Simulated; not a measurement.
C$_{2}$H$_{11}$BSi: single-point calculation

System: C$_{2}$H$_{11}$BSi.
Method: RKS PBE0-D4/def2-TZVPP.

The geometry is the product side of a reaction. The reaction was set up to form B1–H6 and Si2–H5 and to break B1–Si2 and H5–H6 (atoms counted from 1 in the order of the input); sticks are drawn by distance alone. The geometry comes from this level: PBE0-D4/def2-TZVP.

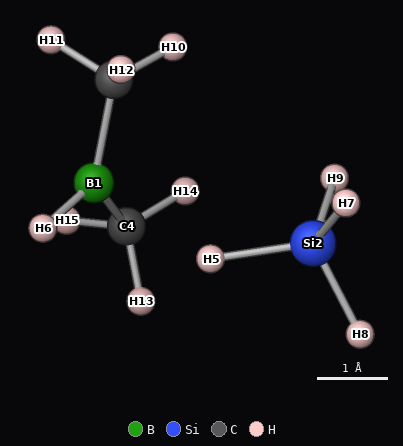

The structure (ball-and-stick view, seen at a tilt; atoms are numbered from 1 in the order of the input).

Input:
```yaml
crystal:
  periodic: [false, false, false]
  atoms:
    - {symbol: B, position_ang: [-0.950336, 0.585479, -0.521853]}
    - {symbol: Si, position_ang: [2.124208, -0.042775, 1.122714]}
    - {symbol: C, position_ang: [-0.389337, -0.192235, -1.753341]}
    - {symbol: C, position_ang: [-1.686145, -0.105039, 0.668840]}
    - {symbol: H, position_ang: [1.204071, 1.012095, 0.619580]}
    - {symbol: H, position_ang: [-0.929909, 1.789316, -0.554352]}
    - {symbol: H, position_ang: [3.423972, 0.068969, 0.414348]}
    - {symbol: H, position_ang: [2.329646, 0.147942, 2.580509]}
    - {symbol: H, position_ang: [1.531381, -1.379458, 0.872143]}
    - {symbol: H, position_ang: [-0.200424, -1.254584, -1.583253]}
    - {symbol: H, position_ang: [-1.167572, -0.124863, -2.529864]}
    - {symbol: H, position_ang: [0.494659, 0.272251, -2.197923]}
    - {symbol: H, position_ang: [-1.550923, 0.409829, 1.623528]}
    - {symbol: H, position_ang: [-1.471473, -1.169055, 0.791225]}
    - {symbol: H, position_ang: [-2.761614, -0.017771, 0.447699]}
basis:
  gaussian: {orbitals: def2-TZVPP}
hamiltonian: {xc: pbe0, dispersion: d4}
output: {orbitals: {seedname: orbitals}}
```

Command:
```bash
dft run in.yaml --threads 8 --pin off --events-out ev --progress --plain --max-ram 19148MiB
```

The program's output:
```
Functional definition: PBE0
  name "PBE0"
  cite "Adamo & Barone, J. Chem. Phys. 110, 6158 (1999) doi:10.1063/1.478522"
  cite "Perdew, Burke & Ernzerhof, Phys. Rev. Lett. 77, 3865 (1996) doi:10.1103/PhysRevLett.77.3865"
  parent pbe
  parameter a = 0.25
  parameter kappa = 0.804
  parameter beta = 0.06672455060314922
  exchange = (1 - a)*pbe_x(kappa = kappa, mu = beta*pi^2/3) + a*exact_x
  correlation = pbe_c(beta = beta)
1469 factors; their error is unknown
mean field evaluation 1: about -10791.6101 eV, gradient 6.4e1 eV
mean field evaluation 2: about -10789.6197 eV, gradient 6.6e1 eV
mean field evaluation 4: about -10800.8659 eV, gradient 1.6e0 eV
mean field evaluation 8: about -10800.8783 eV, gradient 6.6e-2 eV
mean field evaluation 16: about -10800.8804 eV, gradient 4.9e-5 eV
mean field -10800.88040756 eV, -396.9250338782 hartree, gradient 4.9e-5 eV, S^2 0.000000; 0 other end points of the search recorded, 0 dependent functions left out
reference -10800.88044706 eV, -396.9250353299 hartree; 21, 21 occupied and 268, 268 virtual orbitals, 1469 factors
Total energy: -10801.09274791 eV, -396.9328372419 hartree
```

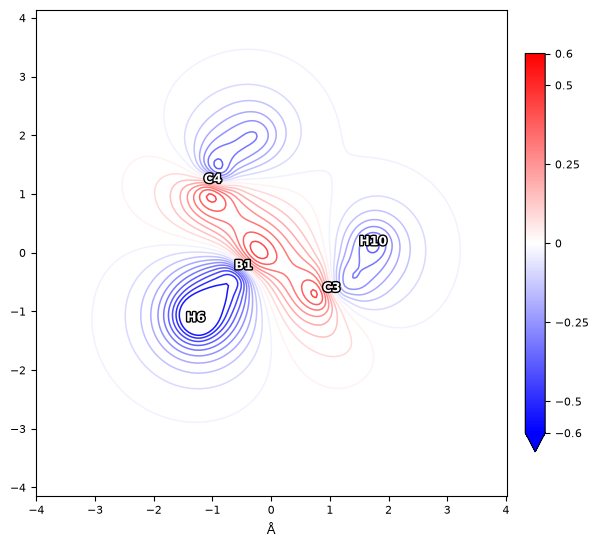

The HOMO on the plane of atoms C4, B1 and H6 (values in Å⁻³ᐟ²; the overall sign is arbitrary). Its weight (Hirshfeld) is mainly on H6 (30 %), B1 (30 %), C4 (15 %) and C3 (15 %). Its energy is −8.60 eV.

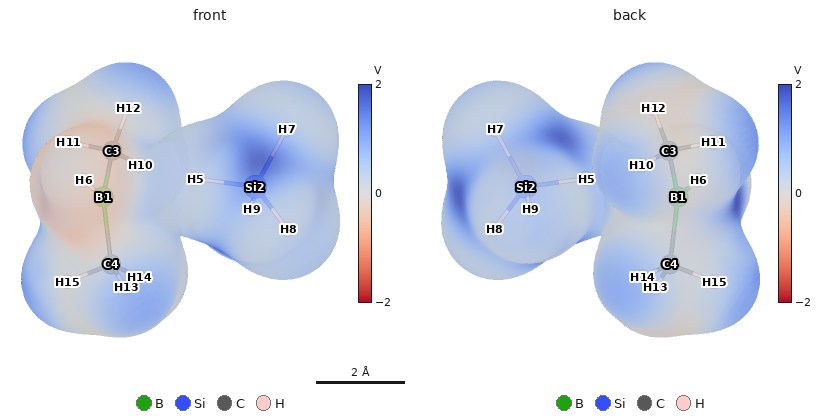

The molecular electrostatic potential painted on the density surface at 0.004 e/bohr³, seen at a tilt and from behind; the colour scale runs from red (negative) to blue (positive).

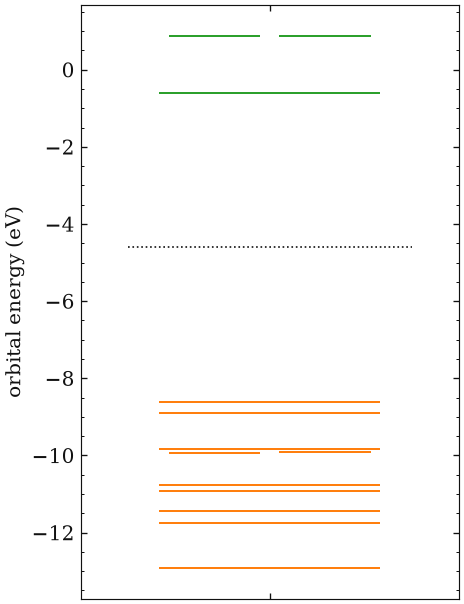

Orbital energies near the frontier; the dotted line parts filled from empty levels, and levels within 0.02 eV of each other stand side by side. Highest filled −8.60 eV, lowest empty −0.61 eV, 7.99 eV apart.

Summary:

| quantity | value |
| --- | --- |
| outcome | converged |
| total energy | −10801.0927 eV |
| mean-field energy | −10800.8804 eV |
| dispersion energy | −0.2123 eV |
| SCF solution under orbital rotations | stable |
| HOMO | −8.60 eV |
| LUMO | −0.61 eV |
| hardware | 8 threads of Intel Xeon @ 2.50GHz, 31 GiB of memory available, shared host |
| wall time | 1.9 s (CPU time 11 s) |
| peak memory | 0.71 GiB |
